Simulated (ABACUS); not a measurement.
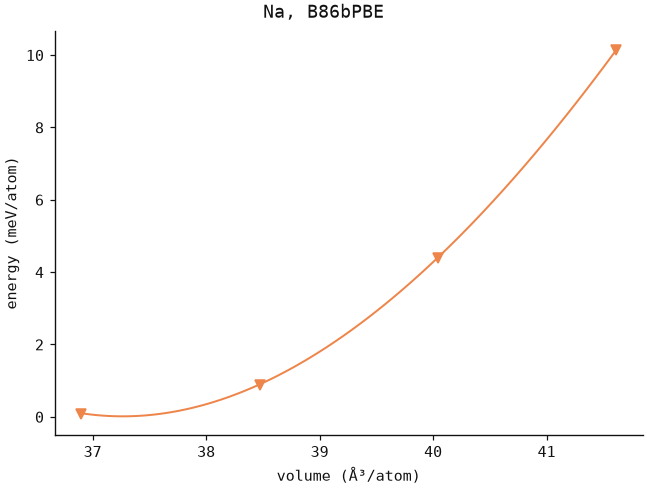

The picture above shows the energy against volume for Na, space group Im-3m (No. 229).

The given structure:
```
CELL_PARAMETERS angstrom
-2.14100 2.14100 2.14100
2.14100 -2.14100 2.14100
2.14100 2.14100 -2.14100
ATOMIC_POSITIONS crystal
Na 0.00000 0.00000 0.00000
```

Calculation (ABACUS 3.10.1): DFT in plane waves or numerical atomic orbitals with pseudopotentials, no spin polarisation; energies at scaled volumes of the given cell, shape and fractions fixed, counted from the fit's minimum, third-order Birch-Murnaghan fit. Level: B86bPBE.

- k mesh: 7×7×7
- occupations: Fermi–Dirac
- smearing width: 0.05 eV
- potentials: SSSP 1.3 efficiency PBE
- wave cutoff: 748.3 eV
- density cutoff: 5987 eV
- program settings: basis pw

This calculation gives: equilibrium volume 37.26 Å³/atom and bulk modulus 7.60 GPa.

Now the level changes from B86bPBE to RPBE. How do these quantities change?

The equilibrium volume rises from 37.26 to 39.58 Å³/atom (+6.2 %) and the bulk modulus falls from 7.60 to 7.00 GPa (−7.9 %).

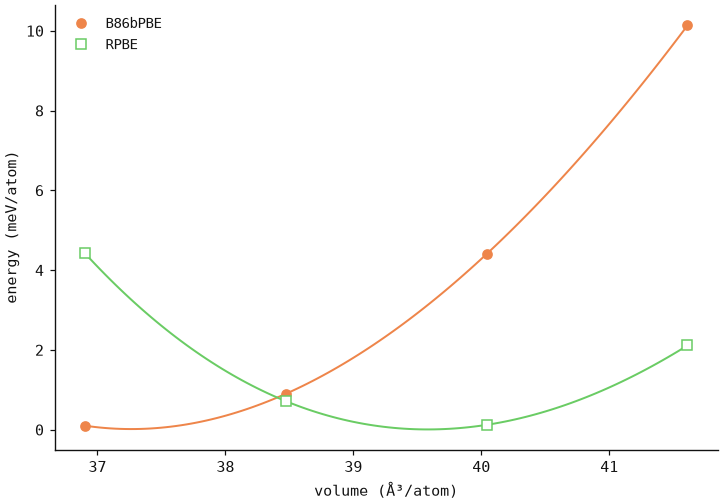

The two results together.

V0 and the bulk modulus come from third-order Birch–Murnaghan fits.

Wall times: RPBE equation of state (5 runs), 4.5 to 19 s each on 4 MPI ranks of Intel Xeon 6975P-C (Granite Rapids); B86bPBE equation of state (5 runs), 6.2 to 27 s each on 4 MPI ranks of Intel Xeon Platinum 8488C (Sapphire Rapids). Launch command: `OMP_NUM_THREADS=1 mpirun -np 4 abacus > log`. The times give a sense of scale, and aren't a controlled comparison. The hosts were shared with other jobs.
